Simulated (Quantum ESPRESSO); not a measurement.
## Monolayer T-MgI2, strain +1 %: surface electronic structure

Aim: the bands that angle-resolved photoemission would see on monolayer T-MgI2, strain +1 %, and the vacuum level. Spin–orbit coupling is left out of the bands unless a step names it.

Calculated with Quantum ESPRESSO 7.5; DFT, PBEsol, plane waves, ultrasoft GBRV pseudopotentials, scalar-relativistic.

### 1. Set-up

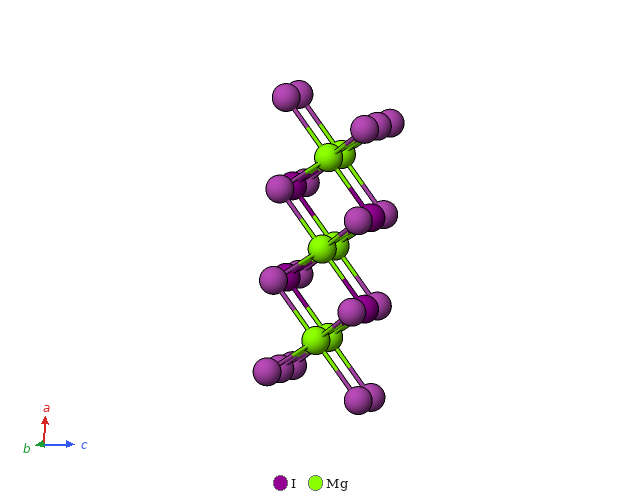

Start, viewed from the side, with the c axis across the page; iodine purple, magnesium green. 2×1×1 cells are drawn. Some periodic images of atoms are drawn too.

The cell holds 3 atoms: 2 I and 1 Mg. Its edges and angles: a = 4.181 Å, b = 4.181 Å, c = 18.440 Å, α = 90.0°, β = 90.0°, γ = 120.0°. It derives from MgI2. How the cell was made: sheets cut from a layered crystal; 1 sheet; biaxial strain (%): 1. Regions: L1, 1 atom (1 I); L2, 1 atom (1 Mg); L3, 1 atom (1 I). Vacuum lies along c.

### 2. Relaxation

The cut or typed positions aren't at rest, and spectra shift with geometry, so the relaxation comes first. A dispersion term is on.

relax.in

```
&control
  calculation = 'relax'
  prefix = 'pes'
  outdir = './tmp'
  pseudo_dir = './pp'
  tprnfor = .true.
  nstep = 45
  forc_conv_thr = 0.00117
/
&system
  ibrav = 0
  nat = 3
  ntyp = 2
  ecutwfc = 40.0
  ecutrho = 200.0
  occupations = 'smearing'
  nbnd = 20
  smearing = 'fd'
  degauss = 0.00147
  vdw_corr = 'dft-d3'
  dftd3_version = 4
/
&electrons
  conv_thr = 1.8e-08
  mixing_beta = 0.3
  electron_maxstep = 120
  mixing_mode = 'local-TF'
/
&ions
/
ATOMIC_SPECIES
I 126.9045 i_pbesol_v1.uspp.F.UPF
Mg 24.3050 mg_pbesol_v1.4.uspp.F.UPF
CELL_PARAMETERS angstrom
 4.181400000 0.000000000 0.000000000
 -2.090700000 3.621198624 0.000000000
 0.000000000 0.000000000 18.440000000
ATOMIC_POSITIONS crystal
I 0.333333333 0.666666667 0.593275488
Mg 0.000000000 0.000000000 0.500000000
I 0.666666667 0.333333333 0.406724512
K_POINTS automatic
6 6 1 0 0 0
```

Started as:

```bash
$ OMP_NUM_THREADS=1 mpirun -n 8 pw.x -nk 4 -in relax.in > relax.out
```

What it wrote:

```text
Program PWSCF v.7.5 starts

     This program is part of the open-source Quantum ESPRESSO suite
     for quantum simulation of materials; please cite
         "P. Giannozzi et al., J. Phys.:Condens. Matter 21 395502 (2009);
         "P. Giannozzi et al., J. Phys.:Condens. Matter 29 465901 (2017);
         "P. Giannozzi et al., J. Chem. Phys. 152 154105 (2020);
          URL
     in publications or presentations arising from this work. More details at

     Parallel version (MPI & OpenMP), running on       8 processor cores
     Number of MPI processes:                 8
     Threads/MPI process:                     1

     MPI processes distributed on     1 nodes
     63044 MiB available memory on the printing compute node when the environment starts

     Current dimensions of program PWSCF are:
     Max number of different atomic species (ntypx) = 10
     Max number of k-points (npk) =  40000
     Max angular momentum in pseudopotentials (lmaxx) =  4
     Message from routine setup:
     using ibrav=0 with symmetry is DISCOURAGED, use correct ibrav instead

     K-points division:     npool     =       4
     R & G space division:  proc/nbgrp/npool/nimage =       2
     Subspace diagonalization in iterative solution of the eigenvalue problem:
     a serial algorithm will be used

     Parallelization info
     --------------------
     sticks:   dense  smooth     PW     G-vecs:    dense   smooth      PW
     Min         427     342     99                44973    32191    5135
     Max         432     343    100                44974    32198    5148
     Sum         859     685    199                89947    64389   10283

     Using Slab Decomposition

     bravais-lattice index     =            0
     lattice parameter (alat)  =       7.9017  a.u.
     unit-cell volume          =    1884.2199 (a.u.)^3
     number of atoms/cell      =            3
     number of atomic types    =            2
     number of electrons       =        24.00
     number of Kohn-Sham states=           20
     kinetic-energy cutoff     =      40.0000  Ry
     charge density cutoff     =     200.0000  Ry
     scf convergence threshold =      1.8E-08
     mixing beta               =       0.3000
     number of iterations used =            8  local-TF  mixing
     energy convergence thresh.=      1.0E-04
     force convergence thresh. =      1.2E-03
     Exchange-correlation= SLA  PW   PSX  PSC
                           (   1   4  10   8   0   0   0)
     nstep                     =           45

     celldm(1)=   7.901701  celldm(2)=   0.000000  celldm(3)=   0.000000
     celldm(4)=   0.000000  celldm(5)=   0.000000  celldm(6)=   0.000000

     crystal axes: (cart. coord. in units of alat)
               a(1) = (   1.000000   0.000000   0.000000 )
               a(2) = (  -0.500000   0.866025   0.000000 )
               a(3) = (   0.000000   0.000000   4.410006 )

     reciprocal axes: (cart. coord. in units 2 pi/alat)
               b(1) = (  1.000000  0.577350 -0.000000 )
               b(2) = (  0.000000  1.154701  0.000000 )
               b(3) = (  0.000000 -0.000000  0.226757 )

     PseudoPot. # 1 for I  read from file:
     ./pp/i_pbesol_v1.uspp.F.UPF
     Pseudo is Ultrasoft + core correction, Zval =  7.0
     Generated by new atomic code, or converted to UPF format
     Using radial grid of  893 points,  6 beta functions with:
                l(1) =   0
                l(2) =   0
                l(3) =   1
                l(4) =   1
                l(5) =   2
                l(6) =   2
     Q(r) pseudized with  8 coefficients,  rinner =    1.500   1.500   1.500
                                                       1.500   1.500

     PseudoPot. # 2 for Mg read from file:
     ./pp/mg_pbesol_v1.4.uspp.F.UPF
     Pseudo is Ultrasoft, Zval = 10.0
     Generated by new atomic code, or converted to UPF format
     Using radial grid of  821 points,  7 beta functions with:
                l(1) =   0
                l(2) =   0
                l(3) =   0
                l(4) =   1
                l(5) =   1
                l(6) =   2
                l(7) =   2
     Q(r) pseudized with  8 coefficients,  rinner =    1.200   1.200   1.200
                                                       1.200   1.200

     atomic species   valence    mass     pseudopotential
     I                 7.00   126.90450     I ( 1.00)
     Mg               10.00    24.30500     Mg( 1.00)

     12 Sym. Ops., with inversion, found

   Cartesian axes

     site n.     atom                  positions (alat units)
         1        I      tau(   1) = (  -0.0000000   0.5773503   2.6163486  )
         2        Mg     tau(   2) = (   0.0000000   0.0000000   2.2050031  )
         3        I      tau(   3) = (   0.5000000   0.2886751   1.7936576  )

     --------------------------------------------
     DFT-D3 Dispersion Correction (3-body terms):
     --------------------------------------------
       Reference C6 values for interpolation:

         atom   Coordination number   C6
         Mg         0.000          1366.75
         Mg         0.963           902.54
         Mg         1.950           351.12
         I          0.000           703.93
         I          0.997           717.00

       Values used:

         atom   Coordination number  R0_AB[au]  C6      C8
         I          3.450            3.532    717.00  65856.01
         Mg         5.807            3.292    351.12  31436.69
         I          3.450            3.532    717.00  65856.01

         Molecular C6 ( Ry / a.u.^6 ) =      5164.80

     number of k points=     7  Fermi-Dirac smearing, width (Ry)=  0.0015
                       cart. coord. in units 2pi/alat
        k(    1) = (   0.0000000   0.0000000   0.0000000), wk =   0.0555556
        k(    2) = (   0.0000000   0.1924501   0.0000000), wk =   0.3333333
        k(    3) = (   0.0000000   0.3849002   0.0000000), wk =   0.3333333
        k(    4) = (   0.0000000  -0.5773503   0.0000000), wk =   0.1666667
        k(    5) = (   0.1666667   0.2886751   0.0000000), wk =   0.3333333
        k(    6) = (   0.1666667   0.4811252   0.0000000), wk =   0.6666667
        k(    7) = (   0.3333333   0.5773503   0.0000000), wk =   0.1111111

     Dense  grid:    89947 G-vectors     FFT dimensions: (  36,  36, 160)

     Smooth grid:    64389 G-vectors     FFT dimensions: (  32,  32, 144)

     Estimated max dynamical RAM per process >      73.39 MB

     Estimated total dynamical RAM >     521.26 MB

     Check: negative core charge=   -0.000002

     Initial potential from superposition of free atoms

[...]
DFT-D3 Dispersion         =      -0.04154453 Ry

     convergence has been achieved in   9 iterations

[...]
Forces acting on atoms (cartesian axes, Ry/au):

     atom    1 type  1   force =     0.00000000    0.00000000   -0.00085911
     atom    2 type  2   force =     0.00000000   -0.00000000    0.00000000
     atom    3 type  1   force =    -0.00000000   -0.00000000    0.00085911

     Total force =     0.001215     Total SCF correction =     0.000051
     Energy error            =      3.8E-04 Ry
     Gradient error          =      8.6E-04 Ry/Bohr

     number of scf cycles    =   6
     number of bfgs steps    =   5

     energy             old  =    -255.6475125574 Ry
     energy             new  =    -255.6478895615 Ry

     CASE: energy            _new < energy            _old

     new trust radius        =       0.0087068248 bohr
     new conv_thr            =       0.0000000002 Ry

ATOMIC_POSITIONS (crystal)
I                0.3333333330        0.6666666670        0.5889123639
Mg               0.0000000000       -0.0000000000        0.5000000000
I                0.6666666670        0.3333333330        0.4110876361

     XML data file
     NEW-OLD atomic charge density approx. for the potential

     Check: negative core charge=   -0.000002

[...]
per-process dynamical memory:    88.2 Mb

     Self-consistent Calculation

     iteration #  1     ecut=    40.00 Ry     beta= 0.30
[...]
Threshold (ethr) on eigenvalues was too large:
     Diagonalizing with lowered threshold

     Davidson diagonalization with overlap
     ethr =  6.28E-09,  avg # of iterations =  5.0

[...]
total cpu time spent up to now is       27.7 secs

     total energy              =    -255.64789713 Ry
     estimated scf accuracy    <       0.00000216 Ry

     iteration #  2     ecut=    40.00 Ry     beta= 0.30
     Davidson diagonalization with overlap
     ethr =  9.01E-09,  avg # of iterations =  1.0

     negative rho (up, down):  8.170E-05 0.000E+00

     total cpu time spent up to now is       28.2 secs

     total energy              =    -255.64789661 Ry
     estimated scf accuracy    <       0.00000140 Ry

     iteration #  3     ecut=    40.00 Ry     beta= 0.30
     Davidson diagonalization with overlap
     ethr =  5.85E-09,  avg # of iterations =  1.9

     negative rho (up, down):  7.941E-05 0.000E+00

     total cpu time spent up to now is       28.7 secs

     total energy              =    -255.64789676 Ry
     estimated scf accuracy    <       0.00000006 Ry

     iteration #  4     ecut=    40.00 Ry     beta= 0.30
     Davidson diagonalization with overlap
     ethr =  2.32E-10,  avg # of iterations =  1.0

     negative rho (up, down):  7.845E-05 0.000E+00

     total cpu time spent up to now is       29.2 secs

     total energy              =    -255.64789675 Ry
     estimated scf accuracy    <       0.00000001 Ry

     iteration #  5     ecut=    40.00 Ry     beta= 0.30
     Davidson diagonalization with overlap
     ethr =  6.05E-11,  avg # of iterations =  2.0

     negative rho (up, down):  7.870E-05 0.000E+00

     total cpu time spent up to now is       29.7 secs

     total energy              =    -255.64789675 Ry
     estimated scf accuracy    <          2.3E-09 Ry

     iteration #  6     ecut=    40.00 Ry     beta= 0.30
     Davidson diagonalization with overlap
     ethr =  9.40E-12,  avg # of iterations =  2.0

     negative rho (up, down):  7.873E-05 0.000E+00

     total cpu time spent up to now is       30.2 secs

     total energy              =    -255.64789676 Ry
     estimated scf accuracy    <          3.2E-10 Ry

     iteration #  7     ecut=    40.00 Ry     beta= 0.30
     Davidson diagonalization with overlap
     ethr =  1.35E-12,  avg # of iterations =  1.0

     negative rho (up, down):  7.959E-05 0.000E+00

     total cpu time spent up to now is       30.7 secs

     total energy              =    -255.64789675 Ry
     estimated scf accuracy    <          2.0E-10 Ry

     iteration #  8     ecut=    40.00 Ry     beta= 0.30
     Davidson diagonalization with overlap
     ethr =  8.52E-13,  avg # of iterations =  2.0

     negative rho (up, down):  8.006E-05 0.000E+00

     total cpu time spent up to now is       31.1 secs

     End of self-consistent calculation

          k = 0.0000 0.0000 0.0000 (  7973 PWs)   bands (ev):

[...]
3.6529   3.6529   3.8337   5.0623

          k = 0.0000 0.1925 0.0000 (  8016 PWs)   bands (ev):

[...]
3.5309   4.1179   4.1586   4.6038

          k = 0.0000 0.3849 0.0000 (  8044 PWs)   bands (ev):

[...]
4.0340   4.5269   4.7341   5.0702

          k = 0.0000-0.5774 0.0000 (  8074 PWs)   bands (ev):

   -77.7287 -44.6828 -44.6823 -44.6816 -14.2198 -14.0595  -6.4964  -5.8483
    -4.2969  -4.2084  -3.6327  -3.4312   0.6506   2.4520   2.7246   3.7402
     4.4968   5.4128   5.4809   5.8180

          k = 0.1667 0.2887 0.0000 (  8032 PWs)   bands (ev):

   -77.7287 -44.6829 -44.6819 -44.6815 -14.5186 -14.1254  -5.8594  -5.0762
    -4.6503  -3.7817  -3.6809  -3.3387   1.8195   3.0510   3.1802   3.6038
     4.0373   4.2022   4.4218   4.5922

          k = 0.1667 0.4811 0.0000 (  8071 PWs)   bands (ev):

   -77.7287 -44.6828 -44.6822 -44.6817 -14.2345 -14.0473  -6.2588  -5.6374
    -4.8225  -4.3512  -3.8192  -3.4762   1.3641   3.1255   3.4621   3.7168
     4.2886   4.8872   5.5037   5.6967

          k = 0.3333 0.5774 0.0000 (  8094 PWs)   bands (ev):

   -77.7287 -44.6828 -44.6820 -44.6820 -14.0778 -14.0778  -6.1369  -5.4391
    -5.4391  -4.8734  -3.6842  -3.6842   1.5538   3.5878   3.5878   4.8774
     5.2139   5.3249   5.3249   5.5701

     the Fermi energy is    -1.8520 ev

!    total energy              =    -255.64789675 Ry
     estimated scf accuracy    <          2.1E-11 Ry
     smearing contrib. (-TS)   =       0.00000000 Ry
     internal energy E=F+TS    =    -255.64789675 Ry

     The total energy is F=E-TS. E is the sum of the following terms:
     one-electron contribution =    -538.55814484 Ry
     hartree contribution      =     267.72823246 Ry
     xc contribution           =    -112.43520148 Ry
     ewald contribution        =     127.65879382 Ry
     DFT-D3 Dispersion         =      -0.04157672 Ry

     convergence has been achieved in   8 iterations

     negative rho (up, down):  8.006E-05 0.000E+00

     Forces acting on atoms (cartesian axes, Ry/au):

     atom    1 type  1   force =    -0.00000000   -0.00000000    0.00003071
     atom    2 type  2   force =    -0.00000000    0.00000000    0.00000000
     atom    3 type  1   force =     0.00000000    0.00000000   -0.00003071

     Total force =     0.000043     Total SCF correction =     0.000006
     SCF correction compared to forces is large: reduce conv_thr to get better values
     Energy error            =      7.2E-06 Ry
     Gradient error          =      3.1E-05 Ry/Bohr

     bfgs converged in   7 scf cycles and   6 bfgs steps
     (criteria: energy <  1.0E-04 Ry, force <  1.2E-03 Ry/Bohr)

     End of BFGS Geometry Optimization

     Final energy             =    -255.6478967539 Ry

     File ./tmp/pes.bfgs deleted, as requested
Begin final coordinates

ATOMIC_POSITIONS (crystal)
I                0.3333333330        0.6666666670        0.5889123639
Mg               0.0000000000       -0.0000000000        0.5000000000
I                0.6666666670        0.3333333330        0.4110876361
End final coordinates

     XML data file, charge density, pseudopotentials, collected wavefunctions

     Called by init_run:

     Called by electrons:

     Called by c_bands:

     Called by *egterg:

     Called by h_psi:
                                        0.00s GPU  (     419 calls)

     General routines

     Parallel routines

=------------------------------------------------------------------------------=
   JOB DONE.
=------------------------------------------------------------------------------=
```

Wall time 32 s (8 MPI ranks of Arm Neoverse V1, shared host); 4.2 min of CPU time.

The steps of the relaxation:

```tsv
step	energy less that of the first step (eV)	largest force (eV/Å)
1	0.0000	0.3708
2	-0.0054	0.3383
3	-0.0108	0.3014
4	-0.0177	0.2451
5	-0.0253	0.1579
6	-0.0304	0.0221
7	-0.0305	0.0008
```

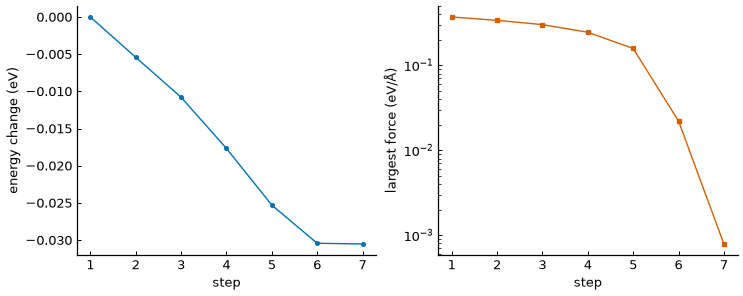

Energy and largest force along the relaxation.

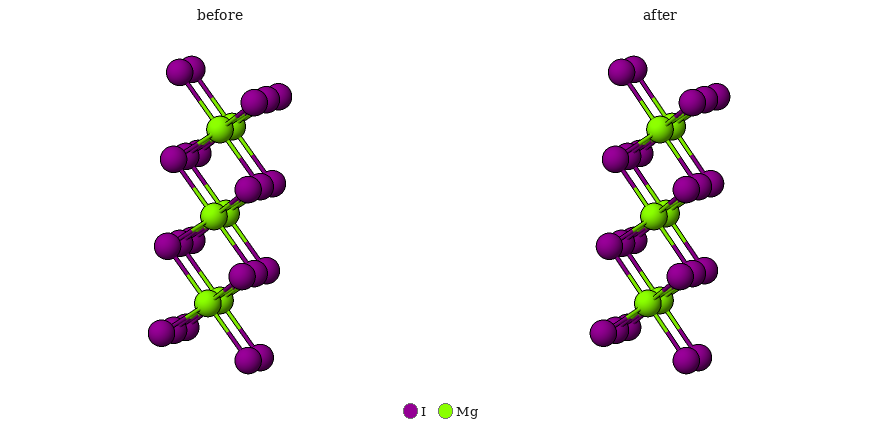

Before and after, at one scale.

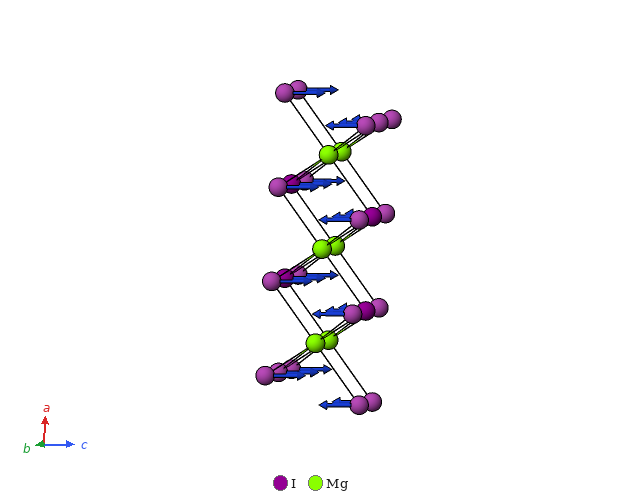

Displacements in the relaxation, exaggerated; the longest in the cell stands for 0.08 Å. 2×1×1 cells are drawn. Some periodic images of atoms are drawn too.

The atoms that moved most (Å):

```tsv
atom	dx	dy	dz	length
I3	0.000	0.000	0.080	0.080
I1	0.000	0.000	-0.080	0.080
```

The relaxed structure:

```
CELL_PARAMETERS angstrom
4.18140 0.00000 0.00000
-2.09070 3.62120 0.00000
0.00000 0.00000 18.44000
ATOMIC_POSITIONS crystal
I 0.33333 0.66667 0.58891
Mg 0.00000 0.00000 0.50000
I 0.66667 0.33333 0.41109
```

This step gave:

- free energy: -3478.2668 eV
- Fermi energy: -1.852 eV
- gap on the k-mesh: 3.665 eV

The relaxation ends 10 meV an atom lower, with a largest force of 7.9e-4 eV/Å.

(Part 1 of 3 ends here.)

[Logs are printed without paths, hosts, clocks, repeated set-up lines and the standing remarks that a program may print on its own settings, such as how far it seeks lower states.]

[Hosts, paths, dates, database ids (printed as entryN), source tags and the programs' standing remarks are cut or masked in the printed files.]

[Maps of the electrostatic potential energy from the unnamed code leave out the sawtooth potential of an applied field or a dipole correction, so their vacuum need not be flat; work functions include it.]
